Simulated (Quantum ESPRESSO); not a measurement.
# Structure of Ag₅Pb₂O₆

Ag₅Pb₂O₆, trigonal, space group P3̄1m (No. 162); a = 5.841 Å and c = 6.415 Å. Cell and atoms were relaxed with PBEsol with D3(BJ) dispersion in Quantum ESPRESSO.

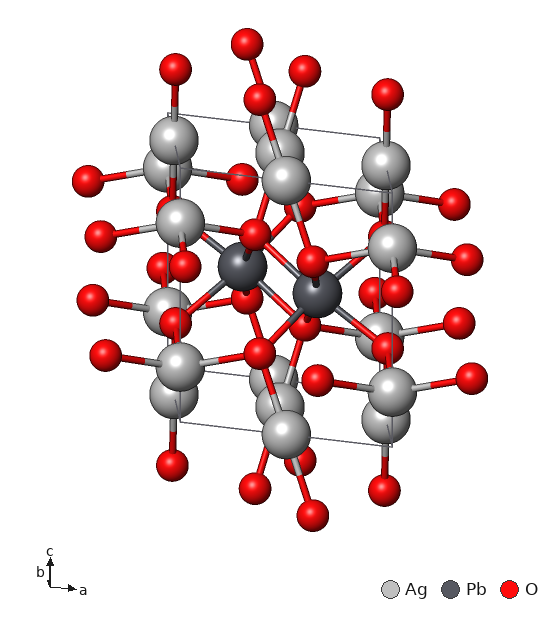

The frame is the conventional cell. Atoms beyond the cell are drawn where they complete the neighbours of those inside.

**By how many O atoms is Pb surrounded, and in which shape?** Six O, at the corners of a distorted octahedron, 2.22 Å away.

**And seen from O: to which atoms is it bound?** To two Ag and two Pb.

Cost of the run (Quantum ESPRESSO's pw.x, cell relaxation, PBEsol+D3(BJ), Ag5Pb2O6, 13 atoms, k-mesh 6×6×4, cutoff 612.3 eV): 25 min of wall time on 4 MPI ranks of Arm Neoverse V2, shared host.

[This study's Quantum ESPRESSO runs used version 7.5.]
